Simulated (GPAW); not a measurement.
# Angle-resolved view of the (111) face of fcc Pb (6-atom slab)

Aim: the bands that angle-resolved photoemission would see on the (111) face of fcc Pb (6-atom slab), and the vacuum level. Spin–orbit coupling is left out of the bands unless a step names it.

Program: GPAW 26.7.0. Level of theory: DFT, PBEsol, PAW datasets of GPAW, plane waves, scalar-relativistic. Results are calculated unless marked as measured.

### 1. Starting point

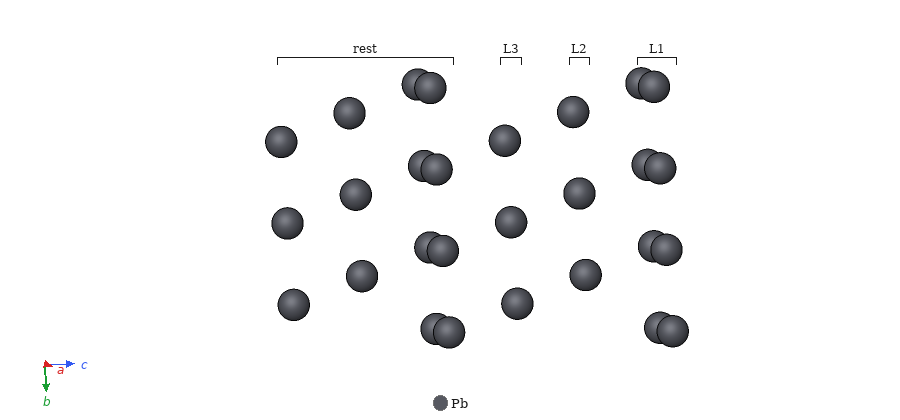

The cell as given, from the side, with the c axis across the page (lead dark grey). 1×3×1 cells are drawn. Some periodic images of atoms are drawn too.

The cell holds 6 atoms: 6 Pb. Its edges and angles: a = 3.500 Å, b = 3.500 Å, c = 28.290 Å, α = 90.0°, β = 90.0°, γ = 60.0°. It derives from Pb. How the cell was made: stoichiometric; both faces alike. Regions: L1, 1 atom (1 Pb); L2, 1 atom (1 Pb); L3, 1 atom (1 Pb); rest, 3 atoms (3 Pb). Vacuum lies along c.

Structure file:

```xyz
6
Lattice="3.5002 0.0000 0.0000 1.7501 3.0313 0.0000 0.0000 0.0000 28.2895" Properties=species:S:1:pos:R:3
Pb    0.0000    0.0000   21.2895
Pb    1.7501    1.0104   18.4316
Pb    3.5002    2.0208   15.5737
Pb    0.0000    0.0000   12.7158
Pb    1.7501    1.0104    9.8579
Pb    3.5002    2.0208    7.0000
```

### 2. Relaxing the atoms

Levels and vacuum steps follow bond lengths, so the atoms are relaxed first. 2 atoms are held to stand for the bulk.

The input, run.py:

```python
import json
import numpy as np
from ase import Atoms
from ase.parallel import paropen
from gpaw import GPAW, PW, FermiDirac, Mixer, MixerDif, setup_paths
from ase.constraints import FixAtoms
from ase.optimize import BFGS

setup_paths.insert(0, '.')
atoms = Atoms(['Pb', 'Pb', 'Pb', 'Pb', 'Pb', 'Pb'],
              cell=[[3.500207, 0.0, 0.0], [1.750103, 3.031268, 0.0], [0.0, 0.0, 28.289535]],
              scaled_positions=[[0.0, 0.0, 0.752559], [0.333333, 0.333333, 0.651535], [0.666667, 0.666667, 0.550512], [0.0, 0.0, 0.449488], [0.333333, 0.333333, 0.348465], [0.666667, 0.666667, 0.247441]],
              pbc=(True, True, True))
params = dict(mode=PW(420),
              xc='PBEsol',
              kpts={'size': (12, 12, 1), 'gamma': True},
              occupations=FermiDirac(0.05),
              nbands=-8,
              maxiter=200,
              txt='gs.txt',
              mixer=Mixer(0.05, 8, 80))
atoms.set_constraint(FixAtoms([2, 3]))
atoms.calc = calc = GPAW(**params)
opt = BFGS(atoms, trajectory='relax.traj', logfile='relax.log')
done = opt.run(fmax=0.03, steps=45)
atoms.get_potential_energy()
ef = calc.get_fermi_level()
nk, ns = len(calc.get_ibz_k_points()), calc.get_number_of_spins()
out = dict(free=atoms.get_potential_energy(force_consistent=True), ef=ef, nel=calc.get_number_of_electrons(), cell=atoms.cell[:], frac=atoms.get_scaled_positions(wrap=False),
           eig=[[calc.get_eigenvalues(k, s) for k in range(nk)] for s in range(ns)], forces=atoms.get_forces(apply_constraint=False), done=bool(done))
out['v'] = calc.get_electrostatic_potential().mean(axis=(0, 1))
with paropen('out.json', 'w') as f:
    json.dump(out, f, default=lambda a: a.tolist())
```

Command:

```bash
$ gpaw-setup -f PBEsol Pb > setup.log
$ OMP_NUM_THREADS=1 mpirun -n 4 gpaw python run.py > run.log
```

Numbers of over 12 decimals in the logs are rounded to 6 here.

Output:

```text
__  _  _
 | _ |_)|_||  |
 |__||  | ||/\| - 26.7.0

units:  Angstrom and eV
cores:  4
OpenMP: True

Versions:

Paths:

Git-hashes:

OMP_NUM_THREADS: 1

Environment variables:
  GPAW_CPUPY:          False
  GPAW_DEBUG:          False
  GPAW_MPI_BACKEND:    cgpaw
  GPAW_MPI_OPTIONS:    None
  GPAW_NO_C_EXTENSION: False
  GPAW_NO_GPU_MPI:     False
  GPAW_TRACE:          False
  GPAW_USE_GPUS:       False

Input parameters:
  mode=PW(ecut=420.0),
  kpts=MonkhorstPack(size=(12, 12, 1), gamma=True),
  maxiter=200,
  mixer=Pulay(name='pulay', nmaxold=8, beta=0.05, weight=80, sigma=0.015, g_ss=None),
  nbands=-8,
  occupations=Occupations(name='fermi-dirac', width=0.05, fixmagmom=False),
  xc=XC(name='PBEsol')

Diagonalizing LCAO Hamiltonian
Converting LCAO to pw mode

       Pb

            Pb

                 Pb

       Pb

            Pb

                 Pb

Atoms  # Å, Bohr magnetons
|   | symbol |        x |        y |         z |    initial magnetic moments |
|---|--------|----------|----------|-----------|-----------------------------|
| 0 |     Pb | 0.000000 | 0.000000 | 21.289544 | ( 0.0000,  0.0000,  0.0000) |
| 1 |     Pb | 1.750102 | 1.010422 | 18.431622 | ( 0.0000,  0.0000,  0.0000) |
| 2 |     Pb | 3.500208 | 2.020846 | 15.573728 | ( 0.0000,  0.0000,  0.0000) |
| 3 |     Pb | 0.000000 | 0.000000 | 12.715807 | ( 0.0000,  0.0000,  0.0000) |
| 4 |     Pb | 1.750102 | 1.010422 |  9.857913 | ( 0.0000,  0.0000,  0.0000) |
| 5 |     Pb | 3.500208 | 2.020846 |  6.999991 | ( 0.0000,  0.0000,  0.0000) |

Unit cell  # Å
| periodic |        x |        y |         z |   lengths |    angles |
|----------|----------|----------|-----------|-----------|-----------|
|      yes | 3.500207 | 0.000000 |  0.000000 |  3.500207 | 90.000000 |
|      yes | 1.750103 | 3.031268 |  0.000000 |  3.500207 | 90.000000 |
|      yes | 0.000000 | 0.000000 | 28.289535 | 28.289535 | 60.000006 |

Number of symmetries: 1
Symmetry operations  # r_c * U_cc + t_c -> r_c
|   | kind |            matrix            |
|---|------|------------------------------|
| 0 |  E   |  1, 0, 0,  0, 1, 0,  0, 0, 1 |

BZ-sampling:
  Number of BZ points: 144
  Number of IBZ points: 74

  Monkhorst-Pack size: [12, 12, 1]
  Monkhorst-Pack shift: [0.041667, 0.041667, 0.0]

K-points  # in reciprocal-cell coordinates
|     |                                coordinates |     weight |
|-----|--------------------------------------------|------------|
|   0 | ( -0.00000000,  -0.00000000,   0.00000000) | 0.00694444 |
|   1 | ( -0.00000000,   0.08333333,   0.00000000) | 0.01388889 |
|   2 | ( -0.00000000,   0.16666667,   0.00000000) | 0.01388889 |
|   3 | ( -0.00000000,   0.25000000,   0.00000000) | 0.01388889 |
|   4 | ( -0.00000000,   0.33333333,   0.00000000) | 0.01388889 |
|   5 | ( -0.00000000,   0.41666667,   0.00000000) | 0.01388889 |
|   6 | ( -0.00000000,   0.50000000,   0.00000000) | 0.00694444 |
|   7 | (  0.08333333,  -0.41666667,   0.00000000) | 0.01388889 |
|   8 | (  0.08333333,  -0.33333333,   0.00000000) | 0.01388889 |
|   9 | (  0.08333333,  -0.25000000,   0.00000000) | 0.01388889 |
| ... |                                            |            |
|  73 | (  0.50000000,   0.50000000,   0.00000000) | 0.00694444 |

Plane wave coefficients: 5898
Cutoff: 420.0 eV

Spin-components: 1 (collinear spins)
Bands:           50
Projectors:      36
Spin-degeneracy: 2
Datatype:        complex128

  Storage: CPU
  Wave functions: 348_392_000 bytes (87_098_000 per core)
  Projectors: 146_324_640 bytes (36_581_160 per core)

Parallelization:
  kpt:    4
  domain: 1
  band:   1

Density:
  Valence electrons: 84.0
  Components: 1
  Grid points: [ 18  18 135]
  Charge: 0.0  # |e|

Potential:
  Grid points: [ 18  18 135]

species:
  Pb:
    name:    Lead
    Z:       82.0
    valence: 14
    core:    68
    charge:  0.0  # [|e|]
    compensation charges:
      type: gauss
      rc: 0.38  # [Å]
      lmax: 2
    cutoffs:
      filter: 2.36  # [Å]
      core: 2.43  # [Å]
    projectors
    | kind |    occ | energy [eV] | rcut [Å] |
    |------|--------|-------------|----------|
    |   6s |  2.000 |     -12.024 |    1.259 |
    |   6p |  2.000 |      -3.525 |    1.275 |
    |   5d | 10.000 |     -21.194 |    1.217 |
    |    s |        |      15.187 |    1.259 |
    |    p |        |      23.686 |    1.275 |
    |    d |        |       6.017 |    1.217 |

    Using partial waves for Pb as LCAO basis

Reference energy: -3402737.965563  # eV

eigensolver:
  PPCG
  Converge bands: occupied
  niter=2

density mixing:
  Pulay-Mixer
  Linear mixing parameters: 0.05
  Old densities: 8
  Fourier metric: weight=80, sigma=0.015

occupation numbers:
  Fermi-Dirac:
    width: 0.0500  # eV

poisson solver:
  ecut: 3360.0  # eV

xc functional:
  name: PBEsol with 2 nearest neighbor stencil

Initialization done in: 3.530 s

convergence criteria:
- Maximum [total energy] change in last 3 cyles: 0.0005 eV / valence electron
- Maximum integral of absolute [dens]ity change: 0.0001 electrons / valence electron
- Maximum integral of absolute [eigenst]ate change: 4e-08 eV^2 / valence electron
maximum number of iterations: 200

SCF iterations
|iter     |     time |      energy | eigst |  dens |
|---------|----------|-------------|-------|-------|
|iter:   1|       0s |  -24.735918 | -0.10 |       |
|iter:   2|      12s |  -24.748640 | -1.62 | -1.71 |
|iter:   3|      24s |  -24.728871c| -2.76 | -1.77 |
|iter:   4|      35s |  -24.665396 | -2.34 | -1.81 |
|iter:   5|      47s |  -24.652714 | -3.10 | -2.07 |
|iter:   6|      59s |  -24.650811c| -3.12 | -2.21 |
|iter:   7|      71s |  -24.648845c| -3.73 | -2.40 |
|iter:   8|      82s |  -24.648081c| -4.29 | -2.70 |
|iter:   9|      94s |  -24.647914c| -4.22 | -2.69 |
|iter:  10|     106s |  -24.647954c| -5.06 | -3.53 |
|iter:  11|     117s |  -24.647960c| -5.55 | -3.73 |
|iter:  12|     129s |  -24.647982c| -5.58 | -3.77 |
|iter:  13|     141s |  -24.647987c| -6.18 | -4.23c|
|iter:  14|     153s |  -24.647987c| -6.78 | -4.30c|
|iter:  15|     162s |  -24.647988c| -7.14 | -4.36c|
|iter:  16|     174s |  -24.647990c| -6.75 | -4.39c|
|iter:  17|     186s |  -24.647990c| -7.32 | -4.67c|
|iter:  18|     194s |  -24.647990c| -7.51c| -4.75c|

Converged in 18 steps
SCF loop duration: 205.246 s (11.403 s/step)
Energy contributions relative to reference atoms: (reference = -3402737.965563)

Energy contributions:
  Kinetic:          44.141838
  Coulomb:         -45.999696
  Zero:              0.319982
  External:          0.000000
  Xc:              -23.096337
  Entropy:          -0.027554
  Spinorbit:         0.000000
[...]
|----------|----------|----------|
| -0.00000 | -0.00000 | -0.22710 |  # Pb   0
|  0.00000 |  0.00000 |  0.25227 |  # Pb   1
| -0.00000 | -0.00000 | -0.04029 |  # Pb   2
| -0.00000 | -0.00000 |  0.04047 |  # Pb   3
|  0.00000 |  0.00000 | -0.25243 |  # Pb   4
| -0.00000 | -0.00000 |  0.22725 |  # Pb   5

Force computation time: 0.916  # s

       Pb

            Pb

                 Pb

       Pb

            Pb

                 Pb

Atoms  # Å, Bohr magnetons
|   | symbol |         x |         y |         z |    initial magnetic moments |
|---|--------|-----------|-----------|-----------|-----------------------------|
| 0 |     Pb | -0.000000 | -0.000000 | 21.214237 | ( 0.0000,  0.0000,  0.0000) |
| 1 |     Pb |  1.750102 |  1.010422 | 18.515362 | ( 0.0000,  0.0000,  0.0000) |
| 2 |     Pb |  3.500208 |  2.020846 | 15.573728 | ( 0.0000,  0.0000,  0.0000) |
| 3 |     Pb |  0.000000 |  0.000000 | 12.715807 | ( 0.0000,  0.0000,  0.0000) |
| 4 |     Pb |  1.750102 |  1.010422 |  9.774124 | ( 0.0000,  0.0000,  0.0000) |
| 5 |     Pb |  3.500208 |  2.020846 |  7.075343 | ( 0.0000,  0.0000,  0.0000) |

Unit cell  # Å
| periodic |        x |        y |         z |   lengths |    angles |
|----------|----------|----------|-----------|-----------|-----------|
|      yes | 3.500207 | 0.000000 |  0.000000 |  3.500207 | 90.000000 |
|      yes | 1.750103 | 3.031268 |  0.000000 |  3.500207 | 90.000000 |
|      yes | 0.000000 | 0.000000 | 28.289535 | 28.289535 | 60.000006 |

Initialization done in: 1.547 s

convergence criteria:
- Maximum [total energy] change in last 3 cyles: 0.0005 eV / valence electron
- Maximum integral of absolute [dens]ity change: 0.0001 electrons / valence electron
- Maximum integral of absolute [eigenst]ate change: 4e-08 eV^2 / valence electron
maximum number of iterations: 200

SCF iterations
|iter     |     time |      energy | eigst |  dens |
|---------|----------|-------------|-------|-------|
|iter:   1|     309s |  -25.099739 | -1.20 |       |
|iter:   2|     321s |  -24.786196 | -1.85 | -1.71 |
|iter:   3|     333s |  -24.734011 | -2.80 | -2.08 |
|iter:   4|     344s |  -24.693733 | -2.44 | -2.19 |
|iter:   5|     356s |  -24.687636 | -3.12 | -2.51 |
|iter:   6|     368s |  -24.684312c| -3.46 | -2.72 |
|iter:   7|     380s |  -24.683290c| -3.95 | -2.96 |
|iter:   8|     391s |  -24.682853c| -4.24 | -3.05 |
[...]
|iter:  12|     439s |  -24.682638c| -7.03 | -3.99 |
|iter:  13|     450s |  -24.682634c| -6.90 | -4.11c|
|iter:  14|     462s |  -24.682631c| -6.89 | -4.33c|
|iter:  15|     468s |  -24.682631c| -7.81c| -4.77c|

Converged in 15 steps
SCF loop duration: 169.505 s (11.300 s/step)
Energy contributions relative to reference atoms: (reference = -3402737.965563)

Energy contributions:
  Kinetic:          46.188858
  Coulomb:         -47.520949
  Zero:              0.308050
  External:          0.000000
  Xc:              -23.644756
  Entropy:          -0.027667
  Spinorbit:         0.000000
  ----------------------------
  Free energy:     -24.696465
  Extrapolated:    -24.682631

dipole moment: (0.041710, 0.024082, -0.000550)  # |e|*Ang

Fermi level: 2.951
Eigenvalues  # (at kpt = [-0.000, -0.000, 0.000])
| band index |      eig [eV] | occ [0-2] |
|------------|---------------|-----------|
[...]
|        ... |               |           |
[...]
|        ... |               |           |
[...]
No gap
No difference between direct/indirect transitions

Forces  # eV/Ang
|        x |        y |        z |
|----------|----------|----------|
| -0.00000 | -0.00000 |  0.01879 |  # Pb   0
|  0.00000 |  0.00000 | -0.07596 |  # Pb   1
| -0.00000 | -0.00000 |  0.06249 |  # Pb   2
|  0.00000 | -0.00000 | -0.06346 |  # Pb   3
|  0.00000 |  0.00000 |  0.07433 |  # Pb   4
| -0.00000 | -0.00000 | -0.01736 |  # Pb   5

Force computation time: 0.916  # s

       Pb

            Pb

                 Pb

       Pb

            Pb

                 Pb

Atoms  # Å, Bohr magnetons
|   | symbol |         x |         y |         z |    initial magnetic moments |
|---|--------|-----------|-----------|-----------|-----------------------------|
| 0 |     Pb | -0.000000 | -0.000000 | 21.225891 | ( 0.0000,  0.0000,  0.0000) |
| 1 |     Pb |  1.750102 |  1.010422 | 18.501762 | ( 0.0000,  0.0000,  0.0000) |
| 2 |     Pb |  3.500208 |  2.020846 | 15.573728 | ( 0.0000,  0.0000,  0.0000) |
| 3 |     Pb |  0.000000 |  0.000000 | 12.715807 | ( 0.0000,  0.0000,  0.0000) |
| 4 |     Pb |  1.750102 |  1.010422 |  9.787713 | ( 0.0000,  0.0000,  0.0000) |
| 5 |     Pb |  3.500208 |  2.020846 |  7.063700 | ( 0.0000,  0.0000,  0.0000) |

Unit cell  # Å
| periodic |        x |        y |         z |   lengths |    angles |
|----------|----------|----------|-----------|-----------|-----------|
|      yes | 3.500207 | 0.000000 |  0.000000 |  3.500207 | 90.000000 |
|      yes | 1.750103 | 3.031268 |  0.000000 |  3.500207 | 90.000000 |
|      yes | 0.000000 | 0.000000 | 28.289535 | 28.289535 | 60.000006 |

Initialization done in: 1.551 s

convergence criteria:
- Maximum [total energy] change in last 3 cyles: 0.0005 eV / valence electron
- Maximum integral of absolute [dens]ity change: 0.0001 electrons / valence electron
- Maximum integral of absolute [eigenst]ate change: 4e-08 eV^2 / valence electron
maximum number of iterations: 200

SCF iterations
|iter     |     time |      energy | eigst |  dens |
|---------|----------|-------------|-------|-------|
|iter:   1|     481s |  -24.696092c| -2.66 |       |
|iter:   2|     493s |  -24.688043c| -3.46 | -2.48 |
|iter:   3|     505s |  -24.686827c| -4.23 | -2.81 |
|iter:   4|     516s |  -24.685611c| -4.71 | -2.89 |
|iter:   5|     528s |  -24.684522c| -4.05 | -2.99 |
|iter:   6|     541s |  -24.684139c| -4.24 | -3.28 |
|iter:   7|     552s |  -24.684126c| -5.45 | -3.80 |
|iter:   8|     564s |  -24.684078c| -5.73 | -3.79 |
|iter:   9|     576s |  -24.684076c| -6.61 | -4.14c|
|iter:  10|     588s |  -24.684075c| -7.24 | -4.15c|
|iter:  11|     600s |  -24.684078c| -6.57 | -4.28c|
|iter:  12|     608s |  -24.684077c| -7.45c| -4.63c|

Converged in 12 steps
SCF loop duration: 138.121 s (11.510 s/step)
Energy contributions relative to reference atoms: (reference = -3402737.965563)

Energy contributions:
  Kinetic:          45.737107
  Coulomb:         -47.174773
  Zero:              0.310107
  External:          0.000000
  Xc:              -23.542895
  Entropy:          -0.027245
  Spinorbit:         0.000000
  ----------------------------
  Free energy:     -24.697700
  Extrapolated:    -24.684077

dipole moment: (0.040272, 0.023252, 0.001943)  # |e|*Ang

Fermi level: 2.960
Eigenvalues  # (at kpt = [-0.000, -0.000, 0.000])
| band index |      eig [eV] | occ [0-2] |
|------------|---------------|-----------|
[...]
|        ... |               |           |
[...]
|         40 |         5.710 |     0.000 |
|         41 |         6.801 |     0.000 |
|         42 |         6.906 |     0.000 |
|         43 |         8.616 |     0.000 |
|         44 |         8.620 |     0.000 |
|         45 |         8.620 |     0.000 |
|         46 |         8.624 |     0.000 |
|        ... |               |           |
|         49 |         9.158 |     0.000 |

No gap
No difference between direct/indirect transitions

Forces  # eV/Ang
|        x |        y |        z |
|----------|----------|----------|
| -0.00000 | -0.00000 | -0.01453 |  # Pb   0
|  0.00000 |  0.00000 | -0.01502 |  # Pb   1
| -0.00000 | -0.00000 |  0.04556 |  # Pb   2
|  0.00000 |  0.00000 | -0.04604 |  # Pb   3
|  0.00000 |  0.00000 |  0.01536 |  # Pb   4
| -0.00000 | -0.00000 |  0.01412 |  # Pb   5

Force computation time: 0.921  # s

timing:  # [seconds]
  Total:  624.241  # ━━━━━━━━━━━━━━━━━━━━━━━━━━━━━━━━━━━━━━━━━━━━━━━━━━━━━━━━
  Init:     3.122  # ╸
  SCF:    611.949  # ━━━━━━━━━━━━━━━━━━━━━━━━━━━━━━━━━━━━━━━━━━━━━━━━━━━━━━━
  Forces:   3.681  # ╸
  Move:     4.655  # ╸

Max RSS: 337.086  # MiB
```

It took 10 min on 4 MPI ranks of Arm Neoverse V1, shared host; 42 min of CPU time.

Relaxation path:

```
step  energy less that of the first step (eV)  largest force (eV/Å)
   1                                   0.0000                0.2669
   2                                  -0.0036                0.2524
   3                                  -0.0346                0.0760
   4                                  -0.0361                0.0154
```

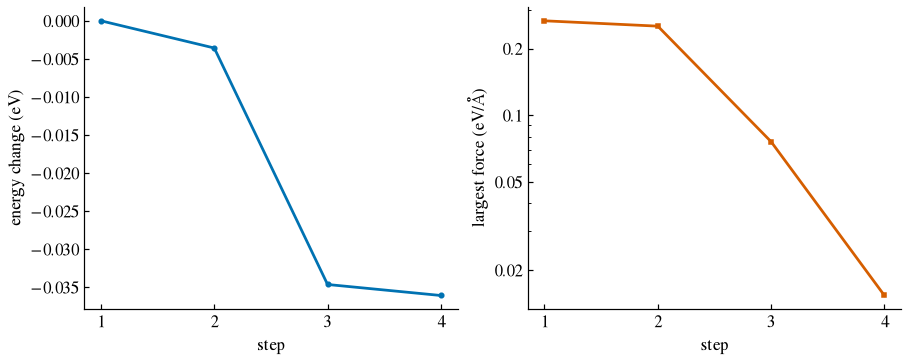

Energy and largest force along the relaxation.

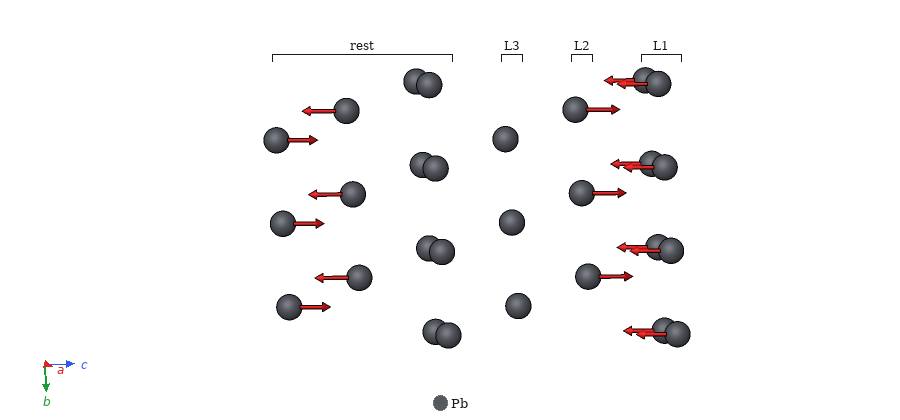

Displacements in the relaxation, exaggerated; the longest in the cell stands for 0.07 Å. 1×3×1 cells are drawn. Some periodic images of atoms are drawn too.

The atoms that moved most (Å):

```
atom     dx     dy      dz  length
 Pb5  0.000  0.000  -0.070   0.070
 Pb2  0.000  0.000   0.070   0.070
 Pb6  0.000  0.000   0.064   0.064
 Pb1  0.000  0.000  -0.064   0.064
```

The relaxed structure:

```xyz
6
Lattice="3.5002 0.0000 0.0000 1.7501 3.0313 0.0000 0.0000 0.0000 28.2895" Properties=species:S:1:pos:R:3
Pb    0.0000    0.0000   21.2259
Pb    1.7501    1.0104   18.5018
Pb    3.5002    2.0208   15.5737
Pb    0.0000    0.0000   12.7158
Pb    1.7501    1.0104    9.7877
Pb    3.5002    2.0208    7.0637
```

Numbers from this step:

| Property | Result |
| --- | --- |
| free energy | -24.70 eV |
| Fermi energy | 2.960 eV |
| work function, upper face | 3.932 eV |
| work function, lower face | 3.932 eV |

The relaxation ends 6.0 meV an atom lower, with a reported largest force of 0.015 eV/Å.

(Part 1 of 2 ends here.)

[Logs are printed without paths, hosts, clocks, repeated set-up lines and the standing remarks that a program may print on its own settings, such as how far it seeks lower states.]

[Hosts, paths, dates, database ids (printed as entryN), source tags and the programs' standing remarks are cut or masked in the printed files.]

[Maps of the electrostatic potential energy from the unnamed code leave out the sawtooth potential of an applied field or a dipole correction, so their vacuum need not be flat; work functions include it.]
